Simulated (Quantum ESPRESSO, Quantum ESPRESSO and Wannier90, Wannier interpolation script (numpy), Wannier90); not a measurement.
**Spin Hall response of Hf**

Aim: the intrinsic spin Hall conductivity of Hf and its change with filling.

Calculated with Quantum ESPRESSO and Wannier90; PBE, plane waves, spinors with spin–orbit coupling; Wannier interpolation.

### 1. The starting structure

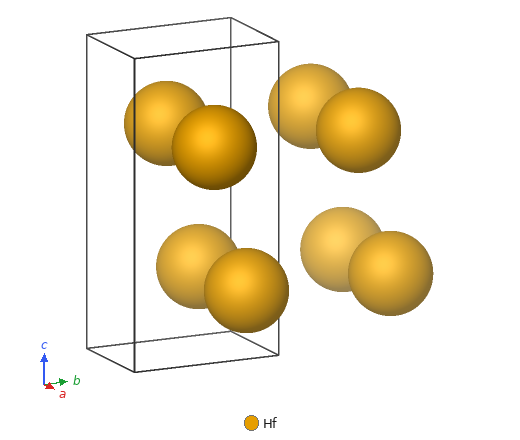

Start, viewed slightly off an axis; hafnium orange. 2×2×1 cells are drawn.

Structure file:

```cif
data_structure
_symmetry_space_group_name_H-M 'P6_3/mmc'
_symmetry_Int_Tables_number 194
_cell_length_a 3.1967
_cell_length_b 3.1967
_cell_length_c 5.0578
_cell_angle_alpha 90.000
_cell_angle_beta 90.000
_cell_angle_gamma 120.000
_cell_volume 44.76
loop_
_atom_site_label
_atom_site_type_symbol
_atom_site_symmetry_multiplicity
_atom_site_Wyckoff_symbol
_atom_site_fract_x
_atom_site_fract_y
_atom_site_fract_z
_atom_site_occupancy
Hf1 Hf 2 c 0.33333 0.66667 0.25000 1
```

The cell is taken from the Crystallography Open Database. 

### 2. Self-consistent run

A spin Hall current needs spin–orbit coupling here, so the states are spinors from the start. The run fixes the density and the energy scale for the windows of the Wannier step.

Input file scf.in:

```
&control
  calculation = 'scf', prefix = 'w', outdir = './tmp', pseudo_dir = './pseudo'
/
&system
  ibrav = 0, nat = 2, ntyp = 1
  ecutwfc = 49
  occupations = 'smearing', smearing = 'fd', degauss = 0.003675
  nbnd = 55
  noncolin = .true., lspinorb = .true.
/
&electrons
  conv_thr = 1e-09, mixing_beta = 0.4, mixing_mode = 'plain', electron_maxstep = 100
/
CELL_PARAMETERS angstrom
 3.19670000 0.00000000 0.00000000
 -1.59835000 2.76842341 0.00000000
 0.00000000 0.00000000 5.05780000
ATOMIC_SPECIES
 Hf 1.0 Hf.upf
ATOMIC_POSITIONS crystal
 Hf 0.33333333 0.66666667 0.25000000
 Hf 0.66666667 0.33333333 0.75000000
K_POINTS automatic
 8 8 4 0 0 0
```

The run is started by

```console
> OMP_NUM_THREADS=1 mpirun -n 4 pw.x -nk 4 -in scf.in > scf.out
```

The log of the run:

```text
[excerpt: banner, timings and solver notes left out]
Program PWSCF v.7.5 starts
     bravais-lattice index     =            0
     lattice parameter (alat)  =       6.0409  a.u.
     unit-cell volume          =     302.0596 (a.u.)^3
     number of atoms/cell      =            2
     number of atomic types    =            1
     number of electrons       =        24.00
     number of Kohn-Sham states=           55
     kinetic-energy cutoff     =      49.0000  Ry
     charge density cutoff     =     196.0000  Ry
     scf convergence threshold =      1.0E-09
     mixing beta               =       0.4000
     number of iterations used =            8  plain     mixing
     Exchange-correlation= PBE
                           (   1   4   3   4   0   0   0)
     Non magnetic calculation with spin-orbit
     celldm(1)=   6.040888  celldm(2)=   0.000000  celldm(3)=   0.000000
     celldm(4)=   0.000000  celldm(5)=   0.000000  celldm(6)=   0.000000
     crystal axes: (cart. coord. in units of alat)
               a(1) = (   1.000000   0.000000   0.000000 )
               a(2) = (  -0.500000   0.866025   0.000000 )
               a(3) = (   0.000000   0.000000   1.582194 )
     reciprocal axes: (cart. coord. in units 2 pi/alat)
               b(1) = (  1.000000  0.577350 -0.000000 )
               b(2) = (  0.000000  1.154701  0.000000 )
               b(3) = (  0.000000 -0.000000  0.632034 )
     PseudoPot. # 1 for Hf read from file:
     ./pseudo/Hf.upf
     Pseudo is Norm-conserving + core correction, Zval = 12.0
     Generated using ONCVPSP code by D. R. Hamann
     atomic species   valence    mass     pseudopotential
     Hf               12.00     1.00000     Hf( 1.00)
     24 Sym. Ops., with inversion, found (12 have fractional translation)
   Cartesian axes
     site n.     atom                  positions (alat units)
         1        Hf     tau(   1) = (  -0.0000000   0.5773503   0.3955485  )
         2        Hf     tau(   2) = (   0.5000000   0.2886751   1.1866456  )
     number of k points=    30  Fermi-Dirac smearing, width (Ry)=  0.0037
                       cart. coord. in units 2pi/alat
        k(    1) = (   0.0000000   0.0000000   0.0000000), wk =   0.0039062
        k(    2) = (   0.0000000   0.0000000   0.1580084), wk =   0.0078125
        k(    3) = (   0.0000000   0.0000000  -0.3160168), wk =   0.0039062
        k(    4) = (   0.0000000   0.1443376   0.0000000), wk =   0.0234375
        k(    5) = (   0.0000000   0.1443376   0.1580084), wk =   0.0468750
        k(    6) = (   0.0000000   0.1443376  -0.3160168), wk =   0.0234375
        k(    7) = (   0.0000000   0.2886751   0.0000000), wk =   0.0234375
[... cut ...]
   -13.9070 -13.9070 -13.8491 -13.8491 -13.7890 -13.7890 -13.6267 -13.6267
    12.3040  12.3040  12.4890  12.4890  12.9048  12.9048  13.2011  13.2011
    14.9179  14.9179  15.1340  15.1340  16.5891  16.5891  19.6151  19.6151
    20.0473  20.0473  20.3991  20.3991  20.6867  20.6867  20.9647  20.9647
    22.5039  22.5039  25.6137  25.6137  27.1274  27.1274  27.8290  27.8290
    27.8884  27.8884  28.7034  28.7034  29.6995  29.6995  34.8537
          k = 0.2500 0.5774 0.1580 (  1754 PWs)   bands (ev):
   -47.0619 -47.0619 -47.0550 -47.0550 -21.4634 -21.4634 -21.4429 -21.4429
   -13.9968 -13.9968 -13.8624 -13.8624 -13.7295 -13.7295 -13.5735 -13.5735
    12.1210  12.1210  12.8575  12.8575  13.0564  13.0564  13.2520  13.2520
    14.6271  14.6271  14.8384  14.8384  16.5980  16.5980  18.7714  18.7714
    19.7336  19.7336  20.3696  20.3696  21.2287  21.2287  21.3841  21.3841
    23.9415  23.9415  25.0745  25.0745  25.5945  25.5945  27.5712  27.5712
    29.0099  29.0099  29.3583  29.3583  30.6700  30.6700  34.2017
          k = 0.2500 0.5774-0.3160 (  1758 PWs)   bands (ev):
   -47.0584 -47.0584 -47.0584 -47.0584 -21.4559 -21.4559 -21.4526 -21.4526
   -14.0525 -14.0525 -13.8708 -13.8708 -13.7055 -13.7055 -13.5237 -13.5237
    12.2841  12.2841  12.4066  12.4066  13.5493  13.5493  13.7504  13.7504
    14.2135  14.2135  14.4597  14.4597  17.0166  17.0166  17.2934  17.2934
    19.9093  19.9093  19.9173  19.9173  22.5764  22.5764  22.6689  22.6689
    23.8347  23.8347  23.8975  23.8975  26.0848  26.0848  26.3051  26.3051
    29.8329  29.8329  29.9241  29.9241  32.1595  32.1617  32.1622
     the Fermi energy is    14.6137 ev
!    total energy              =    -226.14422977 Ry
     estimated scf accuracy    <          4.9E-10 Ry
     smearing contrib. (-TS)   =      -0.00073070 Ry
     internal energy E=F+TS    =    -226.14349907 Ry
     The total energy is F=E-TS. E is the sum of the following terms:
     one-electron contribution =     -41.19843034 Ry
     hartree contribution      =      28.40515079 Ry
     xc contribution           =     -57.18085310 Ry
     ewald contribution        =    -156.16936642 Ry
     convergence has been achieved in   8 iterations
     XML data file, charge density, pseudopotentials, collected wavefunctions
     Called by init_run:
     Called by electrons:
     Called by c_bands:
     Called by *egterg:
     Called by h_psi:
                                        0.00s GPU  (     317 calls)
     General routines
     Parallel routines
=------------------------------------------------------------------------------=
   JOB DONE.
=------------------------------------------------------------------------------=
=------------------------------------------------------------------------------=
   JOB DONE.
=------------------------------------------------------------------------------=
```

Wall time 25 s (4 MPI ranks of AMD EPYC 9R14 (Zen 4), shared host).

Numbers from this step:

- Fermi energy: 14.61 eV

The run, held to time reversal, converged; its Fermi energy lies at 14.61 eV on this program's zero.

### 3. States along a path

A path that lies mostly off the mesh serves as the test of the interpolation.

Input file bands.in:

```
&control
  calculation = 'bands', prefix = 'w', outdir = './tmp', pseudo_dir = './pseudo', verbosity = 'low'
/
&system
  ibrav = 0, nat = 2, ntyp = 1
  ecutwfc = 49
  occupations = 'smearing', smearing = 'fd', degauss = 0.003675
  nbnd = 55
  noncolin = .true., lspinorb = .true.
/
&electrons
  conv_thr = 1e-09, mixing_beta = 0.4, mixing_mode = 'plain', electron_maxstep = 100, diago_full_acc = .true.
/
CELL_PARAMETERS angstrom
 3.19670000 0.00000000 0.00000000
 -1.59835000 2.76842341 0.00000000
 0.00000000 0.00000000 5.05780000
ATOMIC_SPECIES
 Hf 1.0 Hf.upf
ATOMIC_POSITIONS crystal
 Hf 0.33333333 0.66666667 0.25000000
 Hf 0.66666667 0.33333333 0.75000000
K_POINTS crystal_b
6
 0.00000000 0.00000000 0.00000000 10
 0.50000000 0.00000000 0.00000000 10
 0.33333333 0.33333333 0.00000000 10
 0.00000000 0.00000000 0.00000000 10
 0.00000000 0.00000000 0.50000000 10
 0.50000000 0.00000000 0.50000000 10
```

The run is started by

```console
> OMP_NUM_THREADS=1 mpirun -n 4 pw.x -nk 4 -in bands.in > bands.out
```

The log of the run:

```text
[excerpt: banner, timings and solver notes left out]
[banner, memory and clock lines left out]
     bravais-lattice index     =            0
     lattice parameter (alat)  =       6.0409  a.u.
     unit-cell volume          =     302.0596 (a.u.)^3
     number of atoms/cell      =            2
     number of atomic types    =            1
     number of electrons       =        24.00
     number of Kohn-Sham states=           55
     kinetic-energy cutoff     =      49.0000  Ry
     charge density cutoff     =     196.0000  Ry
     Exchange-correlation= PBE
[...]
-47.0624 -47.0624 -47.0624 -47.0624 -21.4430 -21.4430 -21.4430 -21.4430
   -13.9901 -13.9901 -13.9901 -13.9901 -13.5284 -13.5284 -13.5284 -13.5284
    11.2124  11.2124  11.2124  11.2124  13.6272  13.6272  13.6272  13.6272
    15.7043  15.7043  15.7043  15.7043  17.3069  17.3069  17.3069  17.3069
    20.6322  20.6322  20.6322  20.6322  20.9336  20.9336  20.9336  20.9336
    23.4035  23.4035  23.4035  23.4035  28.0656  28.0656  28.0656  28.0656
    28.7262  28.7262  28.7262  28.7262  31.3626  31.3626  31.3626
     XML data file, pseudopotentials, collected wavefunctions
                                        0.00s GPU  (     601 calls)
                                        0.00s GPU  (     601 calls)
```

Wall time 31 s (4 MPI ranks); 1.9 min of CPU time.

### 4. Non-self-consistent run

This interface needs every point of a uniform mesh, without symmetry, and many empty states for the outer window.

Input file nscf.in:

```
&control
  calculation = 'nscf', prefix = 'w', outdir = './tmp', pseudo_dir = './pseudo', verbosity = 'low'
/
&system
  ibrav = 0, nat = 2, ntyp = 1
  ecutwfc = 49
  occupations = 'smearing', smearing = 'fd', degauss = 0.003675
  nbnd = 90
  noncolin = .true., lspinorb = .true.
  nosym = .true., noinv = .true.
/
&electrons
  conv_thr = 1e-09, mixing_beta = 0.4, mixing_mode = 'plain', electron_maxstep = 100, diago_full_acc = .true.
/
CELL_PARAMETERS angstrom
 3.19670000 0.00000000 0.00000000
 -1.59835000 2.76842341 0.00000000
 0.00000000 0.00000000 5.05780000
ATOMIC_SPECIES
 Hf 1.0 Hf.upf
ATOMIC_POSITIONS crystal
 Hf 0.33333333 0.66666667 0.25000000
 Hf 0.66666667 0.33333333 0.75000000
K_POINTS crystal
75
 0.0000000000 0.0000000000 0.0000000000 0.01333333
 0.0000000000 0.0000000000 0.3333333333 0.01333333
 0.0000000000 0.0000000000 0.6666666667 0.01333333
 ... (the rest of the uniform mesh)
```

The run is started by

```console
> OMP_NUM_THREADS=1 mpirun -n 4 pw.x -nk 4 -in nscf.in > nscf.out
```

The log of the run:

```text
[excerpt: banner, timings and solver notes left out]
[banner, memory and clock lines left out]
     bravais-lattice index     =            0
     lattice parameter (alat)  =       6.0409  a.u.
     unit-cell volume          =     302.0596 (a.u.)^3
     number of atoms/cell      =            2
     number of atomic types    =            1
     number of electrons       =        24.00
     number of Kohn-Sham states=           90
     kinetic-energy cutoff     =      49.0000  Ry
     charge density cutoff     =     196.0000  Ry
[...]
34.7472  34.7472  34.9236  34.9236  37.1338  37.1338  37.8100  37.8100
    38.5288  38.5288  38.9493  38.9493  40.8596  40.8596  41.6408  41.6408
    42.3736  42.3736  44.0988  44.0988  44.2573  44.2573  45.1257  45.1257
    46.0440  46.0440  47.6428  47.6428  49.7427  49.7427  49.8790  49.8790
    51.3574  51.3574
     the Fermi energy is    14.5573 ev
     (compare with:    14.6137 eV, computed in scf)
     XML data file, pseudopotentials, collected wavefunctions
                                        0.00s GPU  (     905 calls)
                                        0.00s GPU  (     905 calls)
```

Wall time 86 s (4 MPI ranks).

### 5. The interface to Wannier90

Overlaps between neighbouring points give spreads and the position operator; the spin matrices serve the spin current.

Input file pw2wan.in:

```
&inputpp
  outdir = './tmp', prefix = 'w', seedname = 'w'
  write_mmn = .true., write_amn = .true., write_spn = .true., spn_formatted = .true.
/
```

The run is started by

```console
> OMP_NUM_THREADS=1 mpirun -n 4 pw2wannier90.x -in pw2wan.in > pw2wannier90.out
```

The log of the run:

```text
[excerpt: banner, timings and solver notes left out]
[banner, memory and clock lines left out]
     Reading nscf_save data
     ./tmp/w.save/
     IMPORTANT: XC functional enforced from input :
     Exchange-correlation= PBE
                           (   1   4   3   4   0   0   0)
     Any further DFT definition will be discarded
     Please, verify this is what you really want
     Reading collected, re-writing distributed wavefunctions
      Spin CASE ( non-collinear )
  Wannier mode is: standalone
  -----------------
  *** Reading nnkp
  -----------------
[...]
-0.000005    0.577353    0.395549  1  1  1    1.000000
[... cut ...]
  *** Compute  A projections
  Number of local k points =       75
  AMN calculated
  ---------------
  *** Compute  M
  ---------------
  Number of local k points =       75
  MMN calculated
  ------------------
  *** Compute  Spin
  ------------------
  Number of local k points =       75
  SPIN calculated
  *** Orbital terms are not computed
  *** SHC terms are not computed
  ----------------
  *** Write bands
  ----------------
  *** Plot info is not printed
  *** Parity info is not printed
  ------------
  *** Stop pp
  ------------
     Internal routines:
     Internal routines:
```

The job ended after 23 s (4 MPI ranks; 86 s of CPU time).

### 6. Wannier90

The subspace is chosen for smoothness across the zone with the frozen states kept; with no localisation steps the functions are the projections of the trial orbitals on that subspace.

Input file w.win:

```
num_wann = 36
num_bands = 74
exclude_bands = 1-16
dis_win_max = 49.4
dis_froz_max = 17.61
dis_num_iter = 40
dis_conv_tol = 1e-7
dis_mix_ratio = 0.8
num_iter = 0
conv_tol = 1e-6
conv_window = 4
num_print_cycles = 50
guiding_centres = true
spinors = true
spn_formatted = true
write_u_matrices = true
begin projections
f=0.333333,0.666667,0.250000:s;p;d
f=0.666667,0.333333,0.750000:s;p;d
end projections
begin unit_cell_cart
ang
 3.19670000 0.00000000 0.00000000
 -1.59835000 2.76842341 0.00000000
 0.00000000 0.00000000 5.05780000
end unit_cell_cart
begin atoms_frac
Hf 0.33333333 0.66666667 0.25000000
Hf 0.66666667 0.33333333 0.75000000
end atoms_frac
mp_grid = 5 5 3
begin kpoints
 0.0000000000 0.0000000000 0.0000000000
 0.0000000000 0.0000000000 0.3333333333
 0.0000000000 0.0000000000 0.6666666667
 ... (the rest of the uniform mesh)
end kpoints
```

The run is started by

```console
> OMP_NUM_THREADS=1 mpirun -n 4 wannier90.x w > wannier90.out
```

The log of the run:

```text
[excerpt: banners, tables of k-points and intermediate centres left out]
                                    SYSTEM
                                    ------
                              Lattice Vectors (Ang)
                    a_1     3.196700   0.000000   0.000000
                    a_2    -1.598350   2.768423   0.000000
                    a_3     0.000000   0.000000   5.057800
                   Unit Cell Volume:      44.76062  (Ang^3)
                        Reciprocal-Space Vectors (Ang^-1)
                    b_1     1.965522   1.134795  -0.000000
                    b_2     0.000000   2.269590   0.000000
                    b_3     0.000000  -0.000000   1.242276
 *----------------------------------------------------------------------------*
 |   Site       Fractional Coordinate          Cartesian Coordinate (Ang)     |
 +----------------------------------------------------------------------------+
 | hf   1   0.33333   0.66667   0.25000   |   -0.00000   1.84562   1.26445    |
 | hf   2   0.66667   0.33333   0.75000   |    1.59835   0.92281   3.79335    |
 *----------------------------------------------------------------------------*
                                ------------
                                K-POINT GRID
[... cut ...]
  WF centre and spread   18  (  0.000008,  1.838510,  1.264450 )     1.34541266
  WF centre and spread   19  (  1.598332,  0.922818,  3.793350 )     2.33065141
  WF centre and spread   20  (  1.598332,  0.922818,  3.793350 )     2.33065141
  WF centre and spread   21  (  1.598358,  0.922803,  3.793350 )     2.70006583
  WF centre and spread   22  (  1.598358,  0.922803,  3.793350 )     2.70006583
  WF centre and spread   23  (  1.598373,  0.897523,  3.793350 )     2.60921994
  WF centre and spread   24  (  1.598373,  0.897523,  3.793350 )     2.60921994
  WF centre and spread   25  (  1.598355,  0.950174,  3.793350 )     2.60933378
  WF centre and spread   26  (  1.598355,  0.950174,  3.793350 )     2.60933378
  WF centre and spread   27  (  1.598348,  0.922809,  3.793350 )     1.30502047
  WF centre and spread   28  (  1.598348,  0.922809,  3.793350 )     1.30502047
  WF centre and spread   29  (  1.598340,  0.868364,  3.793350 )     1.36085075
  WF centre and spread   30  (  1.598340,  0.868364,  3.793350 )     1.36085075
  WF centre and spread   31  (  1.598350,  0.978453,  3.793350 )     1.36085971
  WF centre and spread   32  (  1.598350,  0.978453,  3.793350 )     1.36085971
  WF centre and spread   33  (  1.598341,  0.915686,  3.793350 )     1.34541459
  WF centre and spread   34  (  1.598341,  0.915686,  3.793350 )     1.34541459
  WF centre and spread   35  (  1.598342,  0.929913,  3.793350 )     1.34541266
  WF centre and spread   36  (  1.598342,  0.929913,  3.793350 )     1.34541266
  Sum of centres and spreads ( 28.770300, 49.831621, 91.040400 )    67.86731662
         Spreads (Ang^2)       Omega I      =    40.070990640
        ================       Omega D      =     0.033475550
                               Omega OD     =    27.762850467
    Final Spread (Ang^2)       Omega Total  =    67.867316658
 Writing checkpoint file w.chk... done
 *---------------------------------------------------------------------------*
 |                               PLOTTING                                    |
 *---------------------------------------------------------------------------*
 *===========================================================================*
 *===========================================================================*
 All done: wannier90 exiting
```

Wannier90's subspace iteration was stopped at its cap, which is common practice; the check of the interpolation is the first test of the model.

This step gave:

| Property | Result |
| --- | --- |
| gauge-invariant spread | 40.07 Å² |
| diagonal spread | 0.03348 Å² |
| off-diagonal spread | 27.76 Å² |
| total spread | 67.87 Å² |

(Continued in part 2 of 3.)

[Logs and program files are shortened in this print: banners, set-up blocks, solver, clock and traceback lines can be left out without a mark of their own.]

[Logs are printed without paths, hosts, clocks, repeated set-up lines and the standing remarks that a program may print on its own settings, such as how far it seeks lower states.]

[Hosts, paths, dates, database ids (printed as entryN), source tags and the programs' standing remarks are cut or masked in the printed files.]

[Where a cell is said to come from a database of computed structures, the database is the Materials Project.]

[Lattice constants of own cells that a recipe calls measured were typed without a cited source.]
